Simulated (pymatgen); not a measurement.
# What a change of the lattice constants does to the lines of NaMnVO₄

NaMnVO₄, orthorhombic, space group Pnma (No. 62); a = 9.563 Å, b = 6.882 Å and c = 5.316 Å. Kinematic patterns for Mo Kα radiation (0.7107 Å), computed for this cell and for copies with all axes scaled by −2.0 % and +1.0 %.

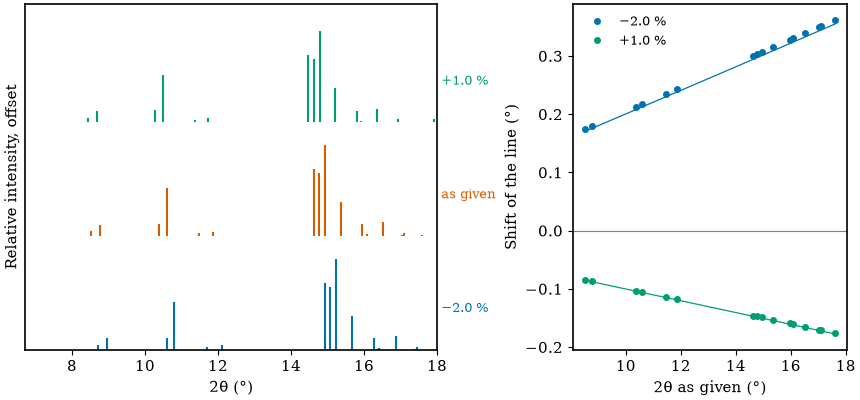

When every axis shrinks by 2.0 %, (200) at 8.52° moves by 0.18° and (202) at 17.60° by 0.36°. Differentiating Bragg's law gives Δ(2θ) = −2 tan θ · Δd/d (the curves on the right), so the same strain shifts lines at high angles most. That's why lattice constants are best taken from them.

Measured cost of the runs behind these results (pymatgen, X-ray powder pattern, NaMnVO4): 3 runs, 1.2 to 1.3 s each, on 1 thread of Arm Neoverse V2, shared host.
